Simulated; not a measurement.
**Energy of Ta along an even scaling of the cell**

System: Ta (Fm-3m, 1 atom in the cell).
Method: Kohn-Sham DFT of a periodic cell, PBEsol, all-electron LAPW, scalar-relativistic, no spin polarisation.

The 7 runs differ only in the geometry, by an even scaling of the cell at fixed fractional positions. The structure derives from an entry of the Crystallography Open Database.

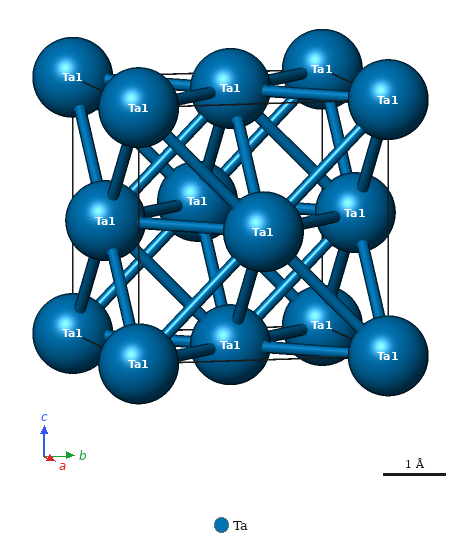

Figure 1. The structure of run 4 (ball-and-stick view of the cell 4 times as large as that of the calculation, set on its symmetry axes, seen slightly off an axis; atoms are numbered from 1 in the order of the input).

## Input of run 4
```yaml
crystal:
  lattice:
    - [0.0, 2.11, 2.11]
    - [2.11, 0.0, 2.11]
    - [2.11, 2.11, 0.0]
  atoms:
    - { symbol: Ta, position: [0.0, 0.0, 0.0] }
kpoints:
  mp_grid: { grid: [11, 11, 11] }
scf:
  occupations: { method: fermi_dirac, width: 0.05 }
hamiltonian:
  xc: pbesol
  pseudopotentials: { kind: all_electron, lapw: { basis_error: 0.001 } }
output:
  forces: true
  stress: true
  eigenvalues: true
```

Command:
```bash
dft run input.yaml --threads 1 --pin off --max-ram 3072MiB --backend cpu --events-out ev --progress --plain --runs-dir out
```

Lattice vectors (Å) and fractional positions of run 4:
```
   0.000000    2.110000    2.110000
   2.110000    0.000000    2.110000
   2.110000    2.110000    0.000000
Ta  0.000000  0.000000  0.000000
```

Run 3 differs from it as follows:
```diff
-    - [0.0, 2.11, 2.11]
-    - [2.11, 0.0, 2.11]
-    - [2.11, 2.11, 0.0]
+    - [0.0, 2.0958384995, 2.0958384995]
+    - [2.0958384995, 0.0, 2.0958384995]
+    - [2.0958384995, 2.0958384995, 0.0]
```

## Results, with one run withheld

```csv
run,volume per atom (Å³),"free energy per atom, from the lowest run given (meV)",pressure (GPa)
1,17.661,10.34,6.67
2,18.036,0.00,2.22
3,18.412,?,?
4,18.788,8.47,−5.59
5,19.164,25.63,−8.99
6,19.539,50.42,−12.09
7,19.915,82.16,−14.92
```

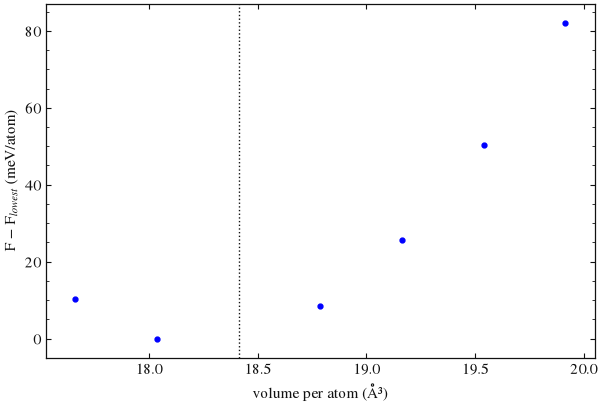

Figure 2. Free energy per atom of the runs given; the dotted line marks run 3.

What should run 3 give?

A cubic polynomial in V^(−2/3) (the Birch–Murnaghan form), fitted to the 6 runs given, misses them by at most 0.03 meV per atom. With x = V^(−2/3) − 0.14132 Å⁻², it reads F = 9.7352 − 7390.6 x + 1.2353e+06 x² − 2.3357e+06 x³ (meV per atom). At run 3 it gives −0.35 meV per atom, and the run itself gives −0.33. The slope of the fit gives a pressure −dF/dV of −1.86 GPa there, and the run prints −1.86 GPa. The fit has its minimum at 18.236 Å³ per atom, where V d²F/dV² gives 198 GPa: the bulk modulus at this level, since symmetry fixes the shape and the positions.

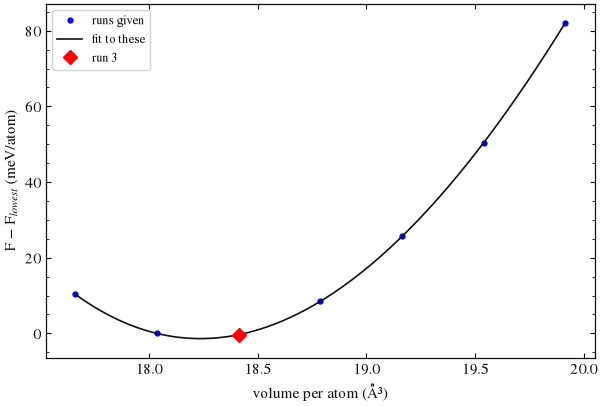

Figure 3. The fit and the withheld run.

## Output, shortened to warnings, some set-up lines, iterations and results (run 3)
```
Basis set: ecut = 238.37551096842932 eV, 169 PW (Γ), exchange–correlation at level 2
Symmetry: 48 space group operations
k-points: 56 of 1331
Initial density: superposition of atomic densities (chi_scale 0.1, normalization cell)
[...]
SCF iter   1: F=—  HF=-424443.283390 eV  |F-HF|=—  |Δ(HF+E_count)|=         —  Δρ=2.76e-2  dr2=8.24e-2  ethr=2.21e-4  ⟨swp⟩=3.0  Hψ=8123  notcnv=0
SCF iter   2: F=—  HF=-424443.127911 eV  |F-HF|=—  |Δ(HF+E_count)|=   1.55e-1  Δρ=1.47e-2  dr2=2.72e-2  ethr=2.21e-4  ⟨swp⟩=2.0  Hψ=4034  notcnv=0
SCF iter   3: F=—  HF=-424443.111597 eV  |F-HF|=—  |Δ(HF+E_count)|=   1.63e-2  Δρ=9.63e-3  dr2=1.30e-2  ethr=7.35e-5  ⟨swp⟩=2.0  Hψ=3793  notcnv=0
SCF iter   4: F=—  HF=-424443.106241 eV  |F-HF|=—  |Δ(HF+E_count)|=         —  Δρ=5.24e-3  dr2=4.46e-3  ethr=3.50e-5  ⟨swp⟩=2.0  Hψ=3793  notcnv=0
SCF iter   5: F=—  HF=-424443.106356 eV  |F-HF|=—  |Δ(HF+E_count)|=   1.16e-4  Δρ=1.37e-3  dr2=3.89e-4  ethr=1.05e-6  ⟨swp⟩=2.0  Hψ=6343  notcnv=0
SCF iter   6: F=—  HF=-424443.106390 eV  |F-HF|=—  |Δ(HF+E_count)|=   3.39e-5  Δρ=3.79e-4  dr2=2.49e-5  ethr=1.05e-6  ⟨swp⟩=2.0  Hψ=3794  notcnv=0
SCF iter   7: F=—  HF=-424443.106389 eV  |F-HF|=—  |Δ(HF+E_count)|=   1.68e-6  Δρ=8.99e-5  dr2=1.62e-6  ethr=6.74e-8  ⟨swp⟩=2.0  Hψ=3794  notcnv=0
SCF iter   8: F=-424443.106388 eV  HF=-424443.106388 eV  |F-HF|=3.21e-8  |Δ(HF+E_count)|=   3.56e-7  Δρ=2.06e-5  dr2=7.43e-8  ethr=4.39e-9  ⟨swp⟩=2.0  Hψ=3794  notcnv=0
SCF 1 converged in 8 iterations: F = -424443.106388 eV  dr2 = 7.43e-8
SCF converged after 8 iterations
Free energy (F): -424443.106388 eV
Harris-Foulkes:  -424443.106388 eV  (|F-HF|=3.21e-8)
Internal energy: -424443.094559 eV  (E = F + TS)
E sigma→0 (E₀):  -424443.100474 eV
Entropy (-TS):   -0.011829 eV (-11.829 meV/atom)
Fermi energy:    24.454011 eV
--- Per-component energies (eV) ---
  E_band       = -1878.543345
  E_kinetic    = 473752.619920
  E_xc         = -8496.174782
  E_electrostatic = -889699.539697  (all electrons and nuclei)
  E_smearing   = -0.011829  (= −TS)
  E_closure    = 0.000000  (closes the sum)
  E_atoms      = -424432.909506  (free atoms, spherical and without spin; not in F)
  Σ components = -424443.106388   (vs F -424443.106388, Δ=0.00e0)
  Basis errors (estimates in eV, not in F): energy 2.2e-4 per atom: plane waves 1.8e-4 (9.3e-5 summed), levels above the bands 6.6e-100, relativity 5.0e-8, radial functions 3.9e-5, core shells 4.7e-7; eigenvalues (radial functions only) 3.3e-6; not estimated: angular momenta, meshes, grids; target …
--- Forces (eV/Å), atoms counted from 1 ---
  atom   1  Ta    -0.00000000    -0.00000000     0.00000000
  max |Σ_I F_I| component: 1.40e-31 eV/Å
--- Stress (GPa, compression-positive) ---
       -1.857417       0.000000      -0.000000
        0.000000      -1.857417      -0.000000
       -0.000000      -0.000000      -1.857417
  P = ⅓ Tr σ = -1.8574 GPa (-18.574 kbar)
```

Notes: Spin–orbit coupling is left out, which matters for Ta.

Time and hardware: 7 timed runs behind this (PBEsol single point) needed 7.2 to 8.3 s of wall time each (median 8.1 s), on one thread of Arm Neoverse V1. The hosts were shared, so the times are rough. The program was a development build.
